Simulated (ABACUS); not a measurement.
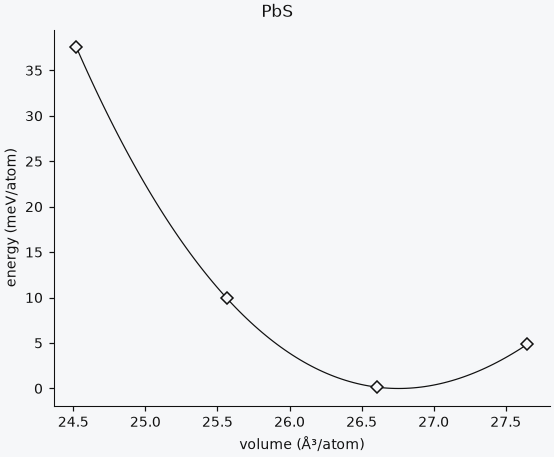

Plotted: energy against volume for PbS, space group Fm-3m (No. 225).

Cell as given: a = 4.194 Å, b = 4.194 Å, c = 4.194 Å, α = 60.00°, β = 60.00°, γ = 60.00°; 2 atoms.

Method: DFT in plane waves or numerical atomic orbitals with pseudopotentials, no spin polarisation; energies at scaled volumes of the given cell, shape and fractions fixed, counted from the fit's minimum, third-order Birch-Murnaghan fit (ABACUS 3.10.1). Level: TPSS.

| setting | value |
| --- | --- |
| k mesh | 5×5×5 |
| occupations | Fermi–Dirac |
| smearing width | 0.05 eV |
| potentials | SG15 ONCV 1.2 PBE |
| wave cutoff | 993.2 eV |
| density cutoff | 3973 eV |
| program settings | basis pw |

> What equilibrium volume and bulk modulus follow from the curve?

A third-order Birch–Murnaghan fit gives V0 = 26.76 Å³/atom, B0 = 55.4 GPa and B′ = 4.2.

Keep in mind: spin-orbit coupling left out, heavy elements.

The computed values:

| volume (Å³/atom) | energy (meV/atom) |
| --- | --- |
| 24.52 | 37.56 |
| 25.56 | 9.95 |
| 26.61 | 0.15 |
| 27.65 | 4.88 |

Time and hardware: 5 timed runs behind this (TPSS equation of state; inputs of 2 atoms) took 8.4 to 34 s of wall time each (median 8.4 s), on 4 MPI ranks of Intel Xeon 6975P-C (Granite Rapids). Launch command: `OMP_NUM_THREADS=1 mpirun -np 4 abacus > log`. The hosts were shared, so the times are rough.
